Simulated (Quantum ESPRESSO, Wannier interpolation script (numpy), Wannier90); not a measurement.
# Tc: intrinsic spin Hall effect, part 2 of 2

How well does Tc turn a charge current into a spin current?

Quantum ESPRESSO and Wannier90; PBE, plane waves, spinors with spin–orbit coupling; Wannier interpolation.

So far. Step 2 (Self-consistent run): The run, held to time reversal, converged; its Fermi energy lies at 22.71 eV on this program's zero.

**7. Check of the interpolation**

Level of this step: PBE plane-wave DFT on spinors with spin-orbit coupling, PseudoDojo norm-conserving fully relativistic potentials; Wannier interpolation (Wannier90).

Before any sum the model is held against the path.

Contents of w.win:

```
(the same file with)
geninterp = true
```

Run with:

```sh
> OMP_NUM_THREADS=1 postw90.x w > geninterp.out
```

The program printed:

```text
[excerpt: banners, tables of k-points and intermediate centres left out]
                                    SYSTEM
                                    ------
                              Lattice Vectors (Ang)
                    a_1     2.740000   0.000000   0.000000
                    a_2    -1.370000   2.372910   0.000000
                    a_3     0.000000   0.000000   4.398000
                   Unit Cell Volume:      28.59479  (Ang^3)
                        Reciprocal-Space Vectors (Ang^-1)
                    b_1     2.293133   1.323941  -0.000000
                    b_2     0.000000   2.647882   0.000000
                    b_3     0.000000  -0.000000   1.428646
 *----------------------------------------------------------------------------*
 |   Site       Fractional Coordinate          Cartesian Coordinate (Ang)     |
 +----------------------------------------------------------------------------+
 | tc   1   0.33333   0.66667   0.25000   |   -0.00000   1.58194   1.09950    |
 | tc   2   0.66667   0.33333   0.75000   |    1.37000   0.79097   3.29850    |
 *----------------------------------------------------------------------------*
 *-------------------------------- POSTW90 -----------------------------------*
 |  Number of Wannier Functions               :                36             |
 |  Number of electrons per state             :                 1             |
 |  Scissor shift applied to conduction bands :             0.000             |
 |  Number of valence bands                   :       not defined             |
 |  Fermi energy (eV)                         :             0.000             |
 |  Output verbosity (1=low, 5=high)          :                 1             |
 |  Timing Level (1=low, 5=high)              :                 1             |
[... cut ...]
 *----------------------------------------------------------------------------*
 *----------------------------------------------------------------------------*
 *------------------------Generic Band Interpolation--------------------------*
 |  Compute Properties at given k-points      :                 T             |
 |  Calculate band gradients                  :                 F             |
 |  Write data into a single file             :                 T             |
 *----------------------------------------------------------------------------*
 *---------------------------------- K-MESH ----------------------------------*
 +----------------------------------------------------------------------------+
 |                    Distance to Nearest-Neighbour Shells                    |
 |                    ------------------------------------                    |
 |          Shell             Distance (Ang^-1)          Multiplicity         |
 |          -----             -----------------          ------------         |
 +----------------------------------------------------------------------------+
 | The b-vectors are chosen automatically                                     |
 | The following shells are used:                       1,  2                 |
 +----------------------------------------------------------------------------+
 |                        Shell   # Nearest-Neighbours                        |
 |                        -----   --------------------                        |
 |                          1               6                                 |
 |                          2               2                                 |
 +----------------------------------------------------------------------------+
 | Completeness relation is fully satisfied [Eq. (B1), PRB 56, 12847 (1997)]  |
 +----------------------------------------------------------------------------+
 |                  b_k Vectors (Ang^-1) and Weights (Ang^2)                  |
 |                  ----------------------------------------                  |
 |            No.         b_k(x)      b_k(y)      b_k(z)        w_b           |
 |            ---        --------------------------------     --------        |
 +----------------------------------------------------------------------------+
 |                           b_k Directions (Ang^-1)                          |
 |                           -----------------------                          |
 |            No.           x           y           z                         |
 |            ---        --------------------------------                     |
 +----------------------------------------------------------------------------+
 Reading restart information from file w.chk :
 written on   at 23:08:58 ... done
 *---------------------------------------------------------------------------*
 |                      Generic Band Interpolation routines                  |
 *---------------------------------------------------------------------------*
 |                                All done.                                  |
 *---------------------------------------------------------------------------*
 *===========================================================================*
 *===========================================================================*
 All done: postw90 exiting
```

Wannier model against the run's bands. Electronic bands along the path, in eV, zero at the Fermi level; # counts the bands kept:

```tsv
point	#9	#10	#13	#14	#15	#16	#17	#18
Γ	-1.52	-1.52	-0.80	-0.80	-0.25	-0.25	-0.13	-0.13
M	-1.24	-1.24	-0.59	-0.59	2.87	2.87	3.18	3.18
K	-2.03	-2.03	-0.12	-0.12	2.17	2.17	2.28	2.28
Γ	-1.52	-1.52	-0.80	-0.80	-0.25	-0.25	-0.13	-0.13
A	-1.84	-1.84	-1.68	-1.68	-1.68	-1.68	1.75	1.75
L	0.05	0.05	1.35	1.35	1.35	1.35	3.15	3.15
```

The same for DFT:

```tsv
point	#9	#10	#13	#14	#15	#16	#17	#18
Γ	-1.52	-1.52	-0.80	-0.80	-0.25	-0.25	-0.13	-0.13
M	-1.24	-1.24	-0.59	-0.59	2.87	2.87	3.18	3.18
K	-2.03	-2.03	-0.12	-0.12	2.17	2.17	2.28	2.28
Γ	-1.52	-1.52	-0.80	-0.80	-0.25	-0.25	-0.13	-0.13
A	-1.84	-1.84	-1.67	-1.67	-1.67	-1.67	1.75	1.75
L	0.05	0.05	1.34	1.34	1.34	1.34	3.12	3.12
```

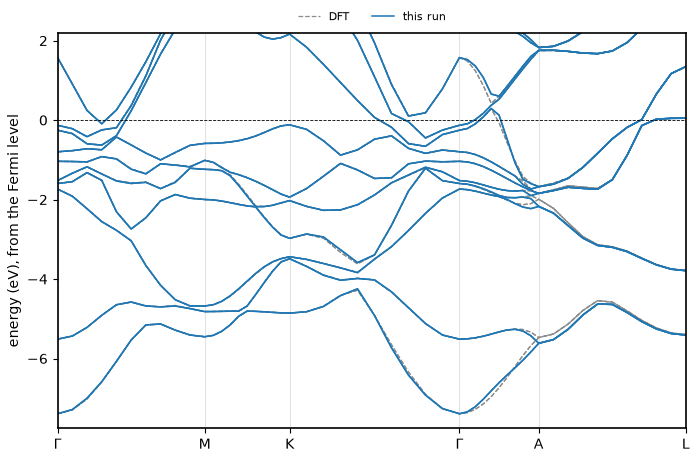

Electronic bands along the path; dashed: DFT.

This step gave:

```
miss along the path near the Fermi energy, r.m.s.  : 0.0281 eV
miss along the path near the Fermi energy, largest : 0.2344 eV
```

**8. Sums over the zone**

The spin Berry curvature peaks sharply where spin–orbit coupling splits states near the Fermi energy, so the sum is repeated on finer meshes, and a temperature smooths the occupation step.

A script takes Wannier90's subspace and gauge as they are, with no iterations of its own, and reads the exact spin matrices. Pairs of states closer than 0.02 eV are damped in the spin and orbital sums (the key broadening serves the optics alone). Meshes are rounded to multiples of the Wannier mesh, and the results are averaged over the point group, which imposes its zeros and equalities. The key l_leaves_out drops the listed p shells from the orbital operator. 

Contents of berry.in:

```
seed = w
model = wannier90
reduce_mesh = true
fermi_energy = 22.71373
temperature = 300
threads = 4
electrons = 14
meshes = 36 36 18  72 72 36  108 108 54
outer_window = 15.12 66.72
frozen_window = 15.12 25.71
l_leaves_out = 2 5  # p shells of the metals
broadening = 0.2
```

Run with:

```sh
> python berry.py berry.in
```

The program printed:

```text
Wannier interpolation of Berry-phase quantities

 bands 74, functions 36, k-points 108 (6 6 3), neighbours 8
 states in the outer window: 68 to 72; frozen: 16 to 24
 subspace: Omega_I = 30.8352 A^2 [...]; least singular value of the projections 6.99e-02; [...]; share on the trial orbitals 0.9884
 total spread 52.8579 A^2
   n      centre (A)                     spread (A^2)
   1    0.0000    1.5819    1.0995     2.1559
   2    0.0000    1.5819    1.0995     2.1559
   3    0.0000    1.5819    1.0995     2.2445
   4    0.0000    1.5819    1.0995     2.2445
   5    0.0000    1.6337    1.0995     2.2490
   6    0.0000    1.6337    1.0995     2.2490
[...]
sums are averaged over 48 operations of the point group (24 with time reversal)
 Fermi level of the model for 14 electrons at 300 K: 22.6222 eV (-92 meV from the typed one)
 model ready after 10 s

 anomalous Hall conductivity at the Fermi level (S/cm)
   mesh            T = 0: yz          zx          xy    |  T: yz          zx          xy       seconds   points summed
   36   36   18          0.0         0.0         0.0  |         0.0         0.0         0.0      16.1     23328
   72   72   36          0.0         0.0         0.0  |         0.0         0.0         0.0      10.1     14364
  108  108   54          0.0         0.0         0.0  |         0.0         0.0         0.0      27.1     39960
 mesh 36 36 18: spin Hall z:xy x:yz y:zx    -145.7       2.4     -83.3; orbital    3966.8    5228.9    4128.3; Nernst   0.000   0.000   0.000
 mesh 72 72 36: spin Hall z:xy x:yz y:zx    -171.7     -14.2     -87.0; orbital    3970.5    5275.2    4080.8; Nernst   0.000   0.000   0.000
 mesh 108 108 54: spin Hall z:xy x:yz y:zx    -175.7      -4.8     -71.6; orbital    3976.0    5245.8    4074.9; Nernst   0.000   0.000   0.000
 largest part removed by the averaging on the shifted mesh 36 36 18 (noise of model and mesh): ahc 0, shc 12, ohc 150

 at the Fermi level, T = 300 K: states below 14.000, density of states 1.865 /eV a cell
[...]
plasma energies xx yy zz (eV):    7.293    7.293    8.652
[...]
spin Hall conductivity ((hbar/e) S/cm); rows current, columns field
   x         0.0        0.0        0.0
             0.0        0.0       -4.8
             0.0       71.6        0.0
   y         0.0        0.0        4.8
             0.0        0.0        0.0
           -71.6        0.0        0.0
   z         0.0     -175.7        0.0
           175.7        0.0        0.0
             0.0        0.0        0.0
 orbital (atom-centred) Hall conductivity ((hbar/e) S/cm); rows current, columns field
   x         0.0        0.0        0.0
             0.0        0.0     5245.8
             0.0    -4074.9        0.0
   y         0.0        0.0    -5245.8
             0.0        0.0        0.0
          4074.9        0.0        0.0
   z         0.0     3976.0        0.0
         -3976.0        0.0        0.0
             0.0        0.0        0.0
[...]
done after 63 s
```

Elapsed: 63 s, on 4 threads; peak memory 0.48 GiB; 4 min of CPU time.

Counting electrons on the dense mesh moves the Fermi energy by -92 meV from the typed one; the mesh and smearing of the self-consistent run and the miss of the model all enter. All sums of the script use the moved value.

The model follows the run's bands within 1.5 eV of the Fermi energy to 28 meV r.m.s. and 234 meV at worst, inside the 50 and 400 meV that were set as limits.

On the meshes from coarse to fine the spin Hall component z:xy at 300 K reads -146, -172 and -176 (hbar/e) S/cm. The last step changes it by about 2 %.

T = 300 K, mesh [108, 108, 54]. Table of spin Hall conductivity by shift of the Fermi energy, zero at the neutral filling; values in (hbar/e) S/cm:

```tsv
shift of the Fermi energy (eV)	z:xy	x:yz	y:zx
-1.50	-772	-925	-1006
-1.25	-781	-871	-989
-1.00	69.7	-444	-447
-0.75	-41	-431	-512
-0.50	-89.7	-326	-250
-0.25	-258	-278	-355
0.00	-176	-4.80	-71.6
0.25	-196	89.5	14
0.50	-122	153	248
0.75	-170	-70.8	63.3
1.00	-105	-103	20.2
1.25	20.3	-57.9	33.7
1.50	131	45	59.6
```

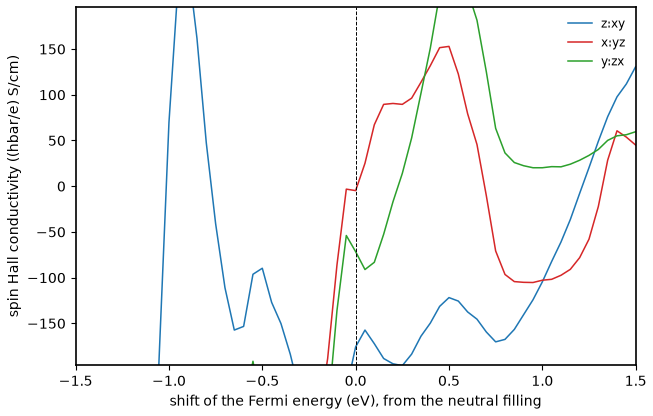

Spin Hall conductivity, plotted against shift of the Fermi energy.

Lorentzian half width 0.2 eV; sound only where both levels lie in the frozen window. Interband conductivity against photon energy:

```tsv
photon energy (eV)	Re xx = Re yy (S/cm)	Re zz (S/cm)
0.000	3978	7536
0.500	6396	7172
1.000	7354	6350
1.500	8178	7776
2.000	10951	8471
2.500	11923	9650
3.000	13536	9919
3.500	15387	11767
4.000	10803	12205
4.500	8346	11414
5.000	7571	7462
5.500	5475	5685
6.000	4290	4557
```

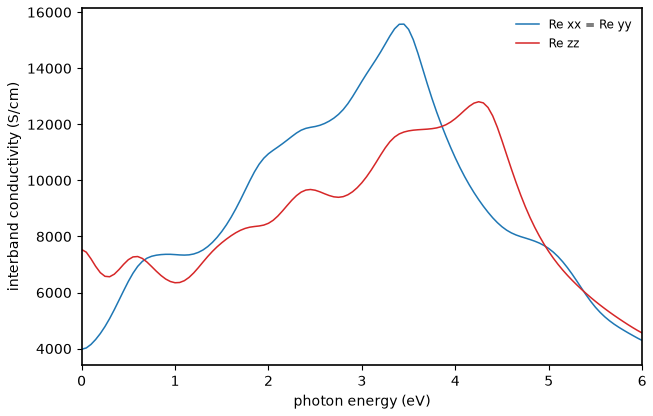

Interband conductivity against photon energy.

**9. Spin Hall conductivity by postw90**

postw90 gives one component by its own formula, as a check of size and sign.

Contents of w.win:

```
(the same file with)
berry = true
berry_task = shc
shc_method = qiao
berry_kmesh = 24 24 12
shc_alpha = 1
shc_beta = 2
shc_gamma = 3
kubo_adpt_smr = false
kubo_smr_fixed_en_width = 0.05
fermi_energy_min = 21.7137
fermi_energy_max = 23.7137
fermi_energy_step = 0.1
```

Run with:

```sh
> OMP_NUM_THREADS=1 mpirun -n 4 postw90.x w > shc.out
```

The program printed:

```text
[excerpt: banners, tables of k-points and intermediate centres left out]
                                    SYSTEM
                                    ------
                              Lattice Vectors (Ang)
                    a_1     2.740000   0.000000   0.000000
                    a_2    -1.370000   2.372910   0.000000
                    a_3     0.000000   0.000000   4.398000
                   Unit Cell Volume:      28.59479  (Ang^3)
                        Reciprocal-Space Vectors (Ang^-1)
                    b_1     2.293133   1.323941  -0.000000
                    b_2     0.000000   2.647882   0.000000
                    b_3     0.000000  -0.000000   1.428646
 *----------------------------------------------------------------------------*
 |   Site       Fractional Coordinate          Cartesian Coordinate (Ang)     |
 +----------------------------------------------------------------------------+
 | tc   1   0.33333   0.66667   0.25000   |   -0.00000   1.58194   1.09950    |
 | tc   2   0.66667   0.33333   0.75000   |    1.37000   0.79097   3.29850    |
 *----------------------------------------------------------------------------*
 *-------------------------------- POSTW90 -----------------------------------*
 |  Number of Wannier Functions               :                36             |
 |  Number of electrons per state             :                 1             |
 |  Scissor shift applied to conduction bands :             0.000             |
 |  Number of valence bands                   :       not defined             |
 |  Fermi energy     :      21 steps from   21.714 to   23.714 eV             |
 |  Output verbosity (1=low, 5=high)          :                 1             |
 |  Timing Level (1=low, 5=high)              :                 1             |
[... cut ...]
 +----------------------------------------------------------------------------+
 | Completeness relation is fully satisfied [Eq. (B1), PRB 56, 12847 (1997)]  |
 +----------------------------------------------------------------------------+
 |                  b_k Vectors (Ang^-1) and Weights (Ang^2)                  |
 |                  ----------------------------------------                  |
 |            No.         b_k(x)      b_k(y)      b_k(z)        w_b           |
 |            ---        --------------------------------     --------        |
 +----------------------------------------------------------------------------+
 |                           b_k Directions (Ang^-1)                          |
 |                           -----------------------                          |
 |            No.           x           y           z                         |
 |            ---        --------------------------------                     |
 +----------------------------------------------------------------------------+
 Reading restart information from file w.chk :
 written on   at 23:08:58 ... done
 Reading overlaps from w.mmn in get_AA_R
 Reading spin matrices from w.spn in get_SS_R : Created
 Reading spin matrices from w.spn in get_SHC_R : Created
 Reading overlaps from w.mmn in get_SHC_R
 Properties calculated in module  b e r r y
   * Spin Hall Conductivity
     Qiao's SHC (Phys.Rev.B 98.214402)
     Fermi energy scan
 Calculation started
   k-points       wall      diff
 Interpolation grid: 24 24 12
 Using fixed smearing
       fixed smearing width    0.050 eV
 Output data files related to Spin Hall conductivity:
   * w-shc-fermiscan.dat
 All done: postw90 exiting
```

T = 0 K, mesh [24, 24, 12]. The spin Hall conductivity, z:xy by shift of the Fermi energy, zero at the Fermi energy typed for the model:

```tsv
shift of the Fermi energy (eV)	spin Hall conductivity, z:xy ((hbar/e) S/cm)
-1.000	92.3
-0.900	186
-0.800	-211
-0.700	-248
-0.600	-13.2
-0.500	-80.5
-0.400	-191
-0.300	-251
-0.200	-230
-0.100	-79.6
0.000	-278
0.100	-259
0.200	-262
0.300	-51.5
0.400	-142
0.500	-13.9
0.600	6.9
0.700	-400
0.800	-100
0.900	-63
1.000	20.4
```

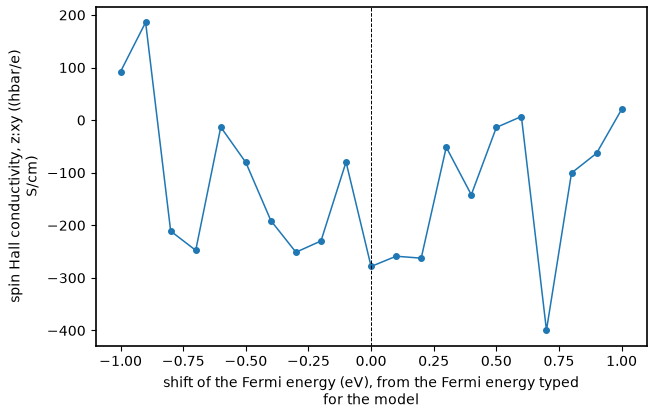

Spin Hall conductivity, z:xy against shift of the Fermi energy.

The scan is centred on the Fermi energy typed for the model. At zero temperature and on this coarse mesh it is a rough check: at zero shift it gives -278, and the dense sum at 300 K gave -176 for this component, at a Fermi energy moved by -92 meV. The two also damp close pairs of states differently (0.05 and 0.02 eV), which matters where spin–orbit splittings are that small.

**10. By hand**

The volume an atom is 14.30 Å³, and its cube root, d = 2.43 Å, serves as a length scale. One conductance quantum over that length gives (e²/h)/d = 3.874×10⁻⁵ S / 2.43×10⁻⁸ cm = 1594 S/cm. The computed -176 (ħ/e) × S/cm is -0.11 of that. For a sample with a resistivity of 50 μΩ cm (σ = 2×10⁴ S/cm, a value assumed for the example) the spin Hall angle, θ = (2e/ħ) σ_s/σ, would be 2 × -176/20000 = -1.8 %; authors who leave out the factor 2 quote half of that.

**11. Summary of results**

- spin Hall conductivity z:xy (spin:current,field) at 300 K: -176 (hbar/e) S/cm
- Wannier functions: 36, miss along the path 28 meV r.m.s. near the Fermi energy

**Reading.** The spin Hall conductivity z:xy is -176 (hbar/e) S/cm. Within ±1.0 eV this spin Hall component is largest in size, about -287, with the Fermi energy shifted by -0.15 eV, and it changes sign in that range; away from zero shift the mesh wasn't checked. Along the transition series the intrinsic spin Hall conductivity tends to be negative up to about seven s and d electrons an atom and positive beyond, following the sign of L·S. This crystal has 7, near the change of sign. Only the intrinsic part is computed; wherever there are carriers, scattering adds side-jump and skew parts of either sign.

[Logs and program files are shortened in this print: banners, set-up blocks, solver, clock and traceback lines can be left out without a mark of their own.]

[Logs are printed without paths, hosts, clocks, repeated set-up lines and the standing remarks that a program may print on its own settings, such as how far it seeks lower states.]

[Hosts, paths, dates, database ids (printed as entryN), source tags and the programs' standing remarks are cut or masked in the printed files.]

[Where a cell is said to come from a database of computed structures, the database is the Materials Project.]

[Lattice constants of own cells that a recipe calls measured were typed without a cited source.]

[This study's Quantum ESPRESSO runs used version 7.5.]
